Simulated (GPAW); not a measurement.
**FeNi (Tetrataenite): which magnetic order is lowest**

Does FeNi (Tetrataenite) prefer parallel or opposed moments, or none?

Program: GPAW 26.7.0. Level of theory: PBE; plane waves with GPAW's PAW setups, scalar-relativistic. Results are calculated unless marked as measured.

## Step 1: The starting structure

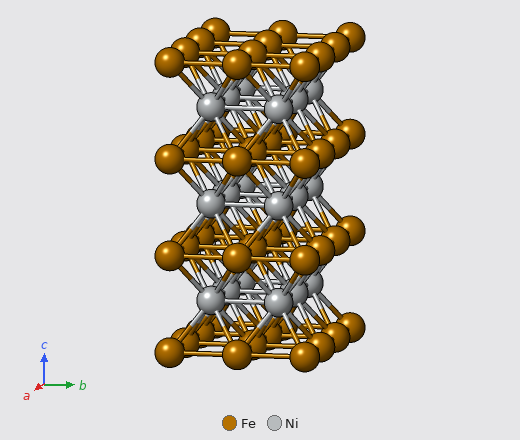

The cell as given, slightly off an axis (iron orange, nickel light grey). 3×2×3 cells are drawn. Some periodic images of atoms are drawn too.

Structure file:

```cif
data_structure
_symmetry_space_group_name_H-M 'P4/mmm'
_symmetry_Int_Tables_number 123
_cell_length_a 2.5330
_cell_length_b 2.5330
_cell_length_c 3.5820
_cell_angle_alpha 90.000
_cell_angle_beta 90.000
_cell_angle_gamma 90.000
_cell_volume 22.98
loop_
_atom_site_label
_atom_site_type_symbol
_atom_site_symmetry_multiplicity
_atom_site_Wyckoff_symbol
_atom_site_fract_x
_atom_site_fract_y
_atom_site_fract_z
_atom_site_occupancy
Fe1 Fe 1 a 0.00000 0.00000 0.00000 1
Ni1 Ni 1 d 0.50000 0.50000 0.50000 1
```

## Step 2: Run 1 (ferro ++)

The parallel start comes first: it fits the smallest cell, keeps the most symmetry and shows whether parallel moments form.

order1.py

```python
import json
import numpy as np
from ase import Atoms
from ase.parallel import paropen, parprint
from gpaw import GPAW

atoms = Atoms(['Fe', 'Ni'],
    cell=[[2.533, 0.0, 0.0],
         [0.0, 2.533, 0.0],
         [0.0, 0.0, 3.582]],
    scaled_positions=[[0.0, 0.0, 0.0],
         [0.5, 0.5, 0.5]],
    pbc=True,
    magmoms=[2.8, 1.0])
atoms.calc = GPAW(mode={'name': 'pw', 'ecut': 550},
    xc='PBE',
    kpts={'size': (10, 10, 10), 'gamma': True},
    occupations={'name': 'fermi-dirac', 'width': 0.05},
    convergence={'density': 1e-05, 'energy': 1e-05},
    maxiter=200,
    symmetry={'tolerance': 1e-4},
    txt='order1.txt')
e = atoms.get_potential_energy(force_consistent=True)
res = {'free_energy': e, 'energy_sigma0': atoms.get_potential_energy(), 'fermi_energy': atoms.calc.get_fermi_level()}
res['moments'] = atoms.get_magnetic_moments().tolist()
res['total'] = atoms.get_magnetic_moment()
parprint('site moments (muB):', np.round(res['moments'], 3))
parprint(f"total moment: {res['total']:.3f} muB")
parprint(f'free energy: {e:.6f} eV')
atoms.calc.write('order1.gpw')
with paropen('results.json', 'w') as f:
    json.dump(res, f)
```

Command:

```console
$ OMP_NUM_THREADS=1 mpirun -n 2 gpaw python order1.py > order1.log
```

The program printed:

```text
site moments (muB): [2.69  0.708]
total moment: 3.344 muB
free energy: -16.470953 eV

--- order1.txt ---
Input parameters:
  mode=PW(ecut=550),
  convergence={'density': 1e-05, 'energy': 1e-05},
  kpts=MonkhorstPack(size=(10, 10, 10), gamma=True),
  maxiter=200,
  occupations=Occupations(name='fermi-dirac', width=0.05),
  symmetry=Symmetry(tolerance=0.0001),
  xc=XC(name='PBE')

Diagonalizing LCAO Hamiltonian
Converting LCAO to pw mode
   .-----.
  /|     |
 * |     |
 | | Ni  |
 | .-----.
 |/     /
 Fe----*

Atoms  # Å, Bohr magnetons
|   | symbol |        x |        y |        z |    initial magnetic moments |
|---|--------|----------|----------|----------|-----------------------------|
| 0 |     Fe | 0.000000 | 0.000000 | 0.000000 | ( 0.0000,  0.0000,  2.8000) |
| 1 |     Ni | 1.266500 | 1.266500 | 1.791000 | ( 0.0000,  0.0000,  1.0000) |

Unit cell  # Å
| periodic |        x |        y |        z |  lengths |    angles |
|----------|----------|----------|----------|----------|-----------|
|      yes | 2.533000 | 0.000000 | 0.000000 | 2.533000 | 90.000000 |
|      yes | 0.000000 | 2.533000 | 0.000000 | 2.533000 | 90.000000 |
|      yes | 0.000000 | 0.000000 | 3.582000 | 3.582000 | 90.000000 |

Number of symmetries: 16

BZ-sampling:
  Number of BZ points: 1000
  Number of IBZ points: 126

  Monkhorst-Pack size: [10, 10, 10]
  Monkhorst-Pack shift: [0.05, 0.05, 0.05]

K-points  # in reciprocal-cell coordinates
|     |                                coordinates |     weight |
|-----|--------------------------------------------|------------|
|   0 | (  0.00000000,   0.00000000,   0.00000000) | 0.00100000 |
|   1 | (  0.00000000,   0.00000000,   0.10000000) | 0.00200000 |
|   2 | (  0.00000000,   0.00000000,   0.20000000) | 0.00200000 |
|   3 | (  0.00000000,   0.00000000,   0.30000000) | 0.00200000 |
|   4 | (  0.00000000,   0.00000000,   0.40000000) | 0.00200000 |
|   5 | (  0.00000000,   0.00000000,   0.50000000) | 0.00100000 |
|   6 | (  0.10000000,   0.00000000,   0.00000000) | 0.00400000 |
|   7 | (  0.10000000,   0.00000000,   0.10000000) | 0.00800000 |
|   8 | (  0.10000000,   0.00000000,   0.20000000) | 0.00800000 |
|   9 | (  0.10000000,   0.00000000,   0.30000000) | 0.00800000 |
| ... |                                            |            |
| 125 | (  0.50000000,   0.50000000,   0.50000000) | 0.00100000 |

Plane wave coefficients: 688
Cutoff: 550.0 eV

Spin-components: 2 (collinear spins)
Bands:           21
Projectors:      12
Spin-degeneracy: 1
Datatype:        complex128

Parallelization:
  kpt:    2
  domain: 1
  band:   1

Density:
  Valence electrons: 24.0
  Components: 2
  Grid points: [14 14 20]
  Charge: 0.0  # |e|

Potential:
  Grid points: [14 14 20]

species:
  Fe:
    name:    Iron
    Z:       26.0
    valence: 8
    core:    18
    charge:  0.0  # [|e|]
    compensation charges:
      type: gauss
      rc: 0.33  # [Å]
      lmax: 2
    cutoffs:
      filter: 2.06  # [Å]
      core: 2.67  # [Å]
    projectors
    | kind |    occ | energy [eV] | rcut [Å] |
    |------|--------|-------------|----------|
    |   4s |  2.000 |      -5.291 |    1.164 |
    |   4p |  0.000 |      -1.326 |    1.058 |
    |   3d |  6.000 |      -7.505 |    1.058 |
    |    s |        |      21.920 |    1.164 |
    |    p |        |      25.885 |    1.058 |
    |    d |        |      19.706 |    1.058 |

    Using partial waves for Fe as LCAO basis

  Ni:
    name:    Nickel
    Z:       28.0
    valence: 16
    core:    12
    charge:  0.0  # [|e|]
    compensation charges:
      type: gauss
      rc: 0.36  # [Å]
      lmax: 2
    cutoffs:
      filter: 2.14  # [Å]
      core: 1.98  # [Å]
    projectors
    | kind |    occ | energy [eV] | rcut [Å] |
    |------|--------|-------------|----------|
    |   4s |  2.000 |      -5.642 |    1.164 |
    |   3p |  6.000 |     -71.394 |    1.207 |
    |   4p |  0.000 |      -1.226 |    1.207 |
    |   3d |  8.000 |      -8.875 |    1.138 |
    |    s |        |      21.570 |    1.164 |
    |    d |        |      18.337 |    1.138 |

    Using partial waves for Ni as LCAO basis

Reference energy: -75987.453047  # eV

eigensolver:
  PPCG
  Converge bands: occupied
  niter=2

density mixing:
  MSR1-Mixer
  Pratt-step length: 0.05
  Maximum mixing coefficient: 0.75
  Old densities: 10
  SVD Regularization: 0.005
  Good broyden scale: 1.0
  Trust region scale: 1.0
  Backstep threshold: 4.0
  History deletion threshold: 6.0
  Fourier metric: weight=20.0, sigma=0.015

occupation numbers:
  Fermi-Dirac:
    width: 0.0500  # eV

poisson solver:
  ecut: 4400.0  # eV

xc functional:
  name: PBE with 2 nearest neighbor stencil

convergence criteria:
- Maximum integral of absolute [dens]ity change: 1e-05 electrons / valence electron
- Maximum [total energy] change in last 3 cyles: 1e-05 eV / valence electron
- Maximum integral of absolute [eigenst]ate change: 4e-08 eV^2 / valence electron
maximum number of iterations: 200

SCF iterations
|iter     |      energy | eigst |  dens |  magmom |
|---------|-------------|-------|-------|---------|
|iter:   1|       0s |  -16.354697 | +0.32 |       |  +3.8054|
|iter:   2|       2s |  -16.255583 | -1.52 | -1.14 |  +3.7832|
|iter:   3|       4s |  -16.276324 | -3.18 | -1.32 |  +3.7410|
|iter:   4|       6s |  -16.346590 | -3.18 | -1.42 |  +3.6439|
|iter:   5|       8s |  -16.436777 | -2.80 | -1.51 |  +3.4883|
|iter:   6|      10s |  -16.465636 | -2.83 | -1.69 |  +3.3232|
|iter:   7|      11s |  -16.465746 | -4.83 | -2.29 |  +3.3334|
|iter:   8|      13s |  -16.466695 | -4.10 | -2.44 |  +3.3256|
|iter:   9|      15s |  -16.466910 | -5.13 | -2.88 |  +3.3372|
|iter:  10|      17s |  -16.466930c| -6.02 | -3.26 |  +3.3425|
|iter:  11|      19s |  -16.466931c| -7.69c| -3.94 |  +3.3431|
|iter:  12|      21s |  -16.466931c| -7.94c| -4.29 |  +3.3437|
|iter:  13|      22s |  -16.466931c| -8.05c| -4.95 |  +3.3436|
|iter:  14|      23s |  -16.466931c| -8.82c| -5.37c|  +3.3436|

Converged in 14 steps
Energy contributions relative to reference atoms: (reference = -75987.453047)

Energy contributions:
  Kinetic:          13.826430
  Coulomb:         -10.841549
  Zero:              0.150588
  External:          0.000000
  Xc:              -19.598380
  Entropy:          -0.008042
  Spinorbit:         0.000000
  ----------------------------
  Free energy:     -16.470953
  Extrapolated:    -16.466931

dipole moment: (-6.194704, -6.194704, -8.760138)  # |e|*Ang

Total magnetic moment: (0.000000, 0.000000, 3.343637)

Local magnetic moments
|        x |        y |        z |
|----------|----------|----------|
| 0.000000 | 0.000000 | 2.689771 |  # Fe   0
| 0.000000 | 0.000000 | 0.708072 |  # Ni   1

Fermi level: 9.097
Eigenvalues  # (at kpt = [0.000, 0.000, 0.000])
| band index |      eig [eV] | occ [0-1] |      eig [eV] | occ [0-1] |
|------------|---------------|-----------|---------------|-----------|
|          0 |       -55.057 |     1.000 |       -54.112 |     1.000 |
|        ... |               |           |               |           |
|          4 |         4.049 |     1.000 |         5.228 |     1.000 |
|          5 |         4.709 |     1.000 |         5.926 |     1.000 |
|          6 |         6.525 |     1.000 |         7.795 |     1.000 |
|          7 |         6.525 |     1.000 |         7.795 |     1.000 |
|          8 |         6.541 |     1.000 |         8.256 |     1.000 |
|          9 |         7.489 |     1.000 |         8.667 |     1.000 |
|         10 |         7.616 |     1.000 |         9.522 |     0.000 |
|         11 |         8.391 |     1.000 |        10.795 |     0.000 |
|         12 |         8.617 |     1.000 |        10.795 |     0.000 |
|         13 |         8.617 |     1.000 |        11.196 |     0.000 |
|         14 |        11.338 |     0.000 |        11.414 |     0.000 |
|         15 |        18.162 |     0.000 |        19.218 |     0.000 |
|         16 |        23.252 |     0.000 |        23.467 |     0.000 |
|         17 |        23.252 |     0.000 |        23.467 |     0.000 |
|         18 |        28.126 |     0.000 |        28.639 |     0.000 |
|         19 |        31.610 |     0.000 |        32.123 |     0.000 |
|         20 |        34.094 |     0.000 |        35.652 |     0.000 |

No gap
No difference between direct/indirect transitions
```

The job ended after 28 s (2 MPI ranks of Arm Neoverse V2, shared host; peak memory 0.43 GiB).

Spin moment in the augmentation sphere by atom:

```tsv
atom	spin moment in the augmentation sphere (μB)
Fe1	2.69
Ni2	0.71
```

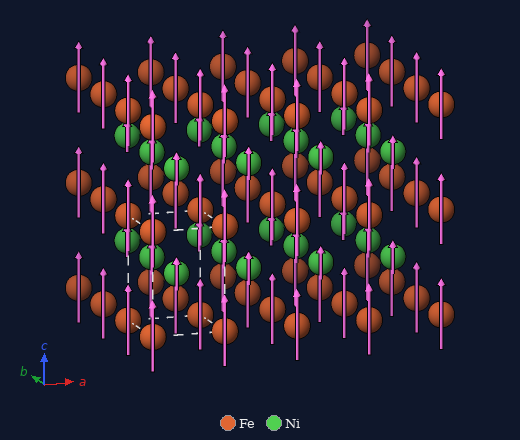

Spin moment in the augmentation sphere as arrows, the longest 2.69 μB. Up and down stand for the sign. Arrows give size and sign along the axis of quantisation, drawn up and down the page. Each arrow also spans its atom, so small moments look longer than they are. 4×3×2 cells are drawn. Some periodic images of atoms are drawn too.

Numbers from this step:

```yaml
magnetization: 3.344 μB
final_state: ferromagnetic
```

After 14 cycles the largest moment stands at 2.69 μB.

## Step 3: Order 2, typed as antiferro q=(0,0,1/2) +-+-

Reversing part of the moments tests the sign of the couplings between them.

The cell is doubled to 4 atoms to hold this order. Its mesh is chosen so that both cells sample the same points.

order2.py is the script of step 2 with these lines changed:

```diff
@@ -6,13 +6,15 @@
 
-atoms = Atoms(['Fe', 'Ni'],
+atoms = Atoms(['Fe', 'Fe', 'Ni', 'Ni'],
     cell=[[2.533, 0.0, 0.0],
          [0.0, 2.533, 0.0],
-         [0.0, 0.0, 3.582]],
+         [0.0, 0.0, 7.164]],
     scaled_positions=[[0.0, 0.0, 0.0],
-         [0.5, 0.5, 0.5]],
+         [0.0, 0.0, 0.5],
+         [0.5, 0.5, 0.25],
+         [0.5, 0.5, 0.75]],
     pbc=True,
-    magmoms=[2.8, 1.0])
+    magmoms=[2.8, -2.8, 1.0, -1.0])
 atoms.calc = GPAW(mode={'name': 'pw', 'ecut': 550},
     xc='PBE',
-    kpts={'size': (10, 10, 10), 'gamma': True},
+    kpts={'size': (10, 10, 5), 'gamma': True},
     occupations={'name': 'fermi-dirac', 'width': 0.05},
@@ -21,3 +23,3 @@
     symmetry={'tolerance': 1e-4},
-    txt='order1.txt')
+    txt='order2.txt')
 e = atoms.get_potential_energy(force_consistent=True)
@@ -29,3 +31,3 @@
 parprint(f'free energy: {e:.6f} eV')
-atoms.calc.write('order1.gpw')
+atoms.calc.write('order2.gpw')
 with paropen('results.json', 'w') as f:
```

Command:

```console
$ OMP_NUM_THREADS=1 mpirun -n 2 gpaw python order2.py > order2.log
```

The program printed:

```text
site moments (muB): [ 2.588 -2.588  0.    -0.   ]
total moment: 0.000 muB
free energy: -32.635871 eV

--- order2.txt ---
Input parameters:
  mode=PW(ecut=550),
  convergence={'density': 1e-05, 'energy': 1e-05},
  kpts=MonkhorstPack(size=(10, 10, 5), gamma=True),
  maxiter=200,
  occupations=Occupations(name='fermi-dirac', width=0.05),
  symmetry=Symmetry(tolerance=0.0001),
  xc=XC(name='PBE')

Diagonalizing LCAO Hamiltonian
Converting LCAO to pw mode
   .-----.
  /|     |
 * |     |
 | | Ni  |
 | |     |
 | |     |
 | |     |
 Fe|     |
 | | Ni  |
 | .-----.
 |/     /
 Fe----*

Atoms  # Å, Bohr magnetons
|   | symbol |        x |        y |        z |    initial magnetic moments |
|---|--------|----------|----------|----------|-----------------------------|
| 0 |     Fe | 0.000000 | 0.000000 | 0.000000 | ( 0.0000,  0.0000,  2.8000) |
| 1 |     Fe | 0.000000 | 0.000000 | 3.582000 | ( 0.0000,  0.0000, -2.8000) |
| 2 |     Ni | 1.266500 | 1.266500 | 1.791000 | ( 0.0000,  0.0000,  1.0000) |
| 3 |     Ni | 1.266500 | 1.266500 | 5.373000 | ( 0.0000,  0.0000, -1.0000) |

Unit cell  # Å
| periodic |        x |        y |        z |  lengths |    angles |
|----------|----------|----------|----------|----------|-----------|
|      yes | 2.533000 | 0.000000 | 0.000000 | 2.533000 | 90.000000 |
|      yes | 0.000000 | 2.533000 | 0.000000 | 2.533000 | 90.000000 |
|      yes | 0.000000 | 0.000000 | 7.164000 | 7.164000 | 90.000000 |

Number of symmetries: 8

BZ-sampling:
  Number of BZ points: 500
  Number of IBZ points: 63

  Monkhorst-Pack size: [10, 10, 5]
  Monkhorst-Pack shift: [0.05, 0.05, 0.0]

Plane wave coefficients: 1366
Cutoff: 550.0 eV

Spin-components: 2 (collinear spins)
Bands:           33
Projectors:      24
Spin-degeneracy: 1
Datatype:        complex128

Parallelization:
  kpt:    2
  domain: 1
  band:   1

Density:
  Valence electrons: 48.0
  Components: 2
  Grid points: [14 14 40]
  Charge: 0.0  # |e|

Potential:
  Grid points: [14 14 40]

[... setups left out ...]
Reference energy: -151974.906094  # eV

eigensolver:
  PPCG
  Converge bands: occupied
  niter=2

density mixing:
  MSR1-Mixer
  Pratt-step length: 0.05
  Maximum mixing coefficient: 0.75
  Old densities: 10
  SVD Regularization: 0.005
  Good broyden scale: 1.0
  Trust region scale: 1.0
  Backstep threshold: 4.0
  History deletion threshold: 6.0
  Fourier metric: weight=20.0, sigma=0.015

occupation numbers:
  Fermi-Dirac:
    width: 0.0500  # eV

poisson solver:
  ecut: 4400.0  # eV

xc functional:
  name: PBE with 2 nearest neighbor stencil

convergence criteria:
- Maximum integral of absolute [dens]ity change: 1e-05 electrons / valence electron
- Maximum [total energy] change in last 3 cyles: 1e-05 eV / valence electron
- Maximum integral of absolute [eigenst]ate change: 4e-08 eV^2 / valence electron
maximum number of iterations: 200

SCF iterations
|iter     |      energy | eigst |  dens |  magmom |
|---------|-------------|-------|-------|---------|
|iter:   1|       0s |  -32.417110 | +0.48 |       |  +0.0000|
|iter:   2|       3s |  -32.081823 | -1.45 | -1.07 |  -0.0000|
|iter:   3|       7s |  -32.134020 | -2.52 | -1.28 |  +0.0000|
|iter:   4|      10s |  -32.365990 | -2.45 | -1.36 |  -0.0000|
|iter:   5|      13s |  -32.554092 | -2.42 | -1.46 |  -0.0000|
|iter:   6|      17s |  -32.601693 | -2.40 | -1.64 |  +0.0000|
|iter:   7|      20s |  -32.593485 | -3.28 | -1.78 |  -0.0000|
|iter:   8|      24s |  -32.600989 | -3.43 | -2.12 |  +0.0000|
|iter:   9|      27s |  -32.611898 | -3.69 | -2.25 |  -0.0000|
|iter:  10|      30s |  -32.613313 | -3.98 | -2.48 |  +0.0000|
|iter:  11|      34s |  -32.613464 | -5.26 | -3.17 |  -0.0000|
|iter:  12|      37s |  -32.613588c| -5.75 | -3.39 |  +0.0004|
|iter:  13|      40s |  -32.613498c| -5.88 | -3.00 |  -0.0000|
|iter:  14|      44s |  -32.613535c| -6.17 | -3.53 |  +0.0001|
|iter:  15|      47s |  -32.614361 | -4.91 | -3.37 |  -0.0007|
|iter:  16|      50s |  -32.613531 | -4.99 | -2.62 |  -0.0000|
|iter:  17|      54s |  -32.613528 | -6.34 | -4.02 |  -0.0000|
|iter:  18|      57s |  -32.613528c| -7.67c| -4.35 |  -0.0000|
|iter:  19|      61s |  -32.613528c| -8.40c| -4.71 |  +0.0000|
|iter:  20|      64s |  -32.613529c| -8.52c| -4.96 |  +0.0000|
|iter:  21|      67s |  -32.613527c| -8.83c| -4.71 |  +0.0000|
|iter:  22|      69s |  -32.613528c| -8.43c| -5.03c|  +0.0000|

Converged in 22 steps
Energy contributions relative to reference atoms: (reference = -151974.906094)

Energy contributions:
  Kinetic:          25.004881
  Coulomb:         -19.515374
  Zero:              0.306499
  External:          0.000000
  Xc:              -38.387191
  Entropy:          -0.044686
  Spinorbit:         0.000000
  ----------------------------
  Free energy:     -32.635871
  Extrapolated:    -32.613528

dipole moment: (-12.400780, -12.400780, -17.536394)  # |e|*Ang

Total magnetic moment: (0.000000, 0.000000, 0.000000)

Local magnetic moments
|        x |        y |         z |
|----------|----------|-----------|
| 0.000000 | 0.000000 |  2.587867 |  # Fe   0
| 0.000000 | 0.000000 | -2.587867 |  # Fe   1
| 0.000000 | 0.000000 |  0.000012 |  # Ni   2
| 0.000000 | 0.000000 | -0.000011 |  # Ni   3

Fermi level: 9.081
Eigenvalues  # (at kpt = [0.000, 0.000, 0.000])
| band index |      eig [eV] | occ [0-1] |      eig [eV] | occ [0-1] |
|------------|---------------|-----------|---------------|-----------|
|          0 |       -54.540 |     1.000 |       -54.540 |     1.000 |
|        ... |               |           |               |           |
|         17 |         7.793 |     1.000 |         7.793 |     1.000 |
|         18 |         7.801 |     1.000 |         7.801 |     1.000 |
|         19 |         7.888 |     1.000 |         7.888 |     1.000 |
|         20 |         7.888 |     1.000 |         7.888 |     1.000 |
|         21 |         8.233 |     1.000 |         8.233 |     1.000 |
|         22 |         8.233 |     1.000 |         8.233 |     1.000 |
|         23 |         8.513 |     1.000 |         8.513 |     1.000 |
|         24 |         8.589 |     1.000 |         8.589 |     1.000 |
|         25 |         9.227 |     0.052 |         9.227 |     0.052 |
|         26 |        10.348 |     0.000 |        10.348 |     0.000 |
|         27 |        10.348 |     0.000 |        10.348 |     0.000 |
|         28 |        11.025 |     0.000 |        11.025 |     0.000 |
|         29 |        11.367 |     0.000 |        11.367 |     0.000 |
|         30 |        18.683 |     0.000 |        18.683 |     0.000 |
|         31 |        23.357 |     0.000 |        23.357 |     0.000 |
|         32 |        23.357 |     0.000 |        23.357 |     0.000 |

No gap
No difference between direct/indirect transitions
```

The job ended after 78 s (2 MPI ranks; peak memory 0.51 GiB).

Spin moment in the augmentation sphere by atom:

```tsv
atom	spin moment in the augmentation sphere (μB)
Fe1	2.59
Fe2	-2.59
Ni3	0.00
Ni4	0.00
```

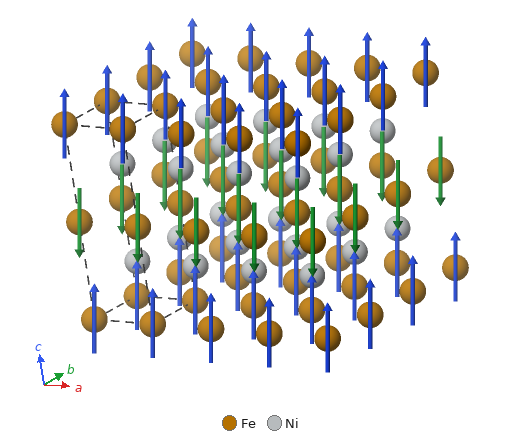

Spin moment in the augmentation sphere as arrows, the longest 2.59 μB. Up and down stand for the sign. Arrows give size and sign along the axis of quantisation, drawn up and down the page. The two directions have two colours. 4×3×1 cells are drawn. Some periodic images of atoms are drawn too.

Read from the output:

```yaml
magnetization: 0 μB
final_state: antiferromagnetic
```

The moments seeded on 2 Ni atoms fell under 0.15 μB.

It lies 76.5 meV a seeded atom over the first start, and its largest moment is 2.59 μB against 2.69 μB.

[end of part 1 of 2]

[Logs and program files are shortened in this print: banners, set-up blocks, solver, clock and traceback lines can be left out without a mark of their own.]

[Logs are printed without paths, hosts, clocks, repeated set-up lines and the standing remarks that a program may print on its own settings, such as how far it seeks lower states.]

[Hosts, paths, dates, database ids (printed as entryN), source tags and the programs' standing remarks are cut or masked in the printed files.]

[Where a cell is said to come from a database of computed structures, the database is the Materials Project.]
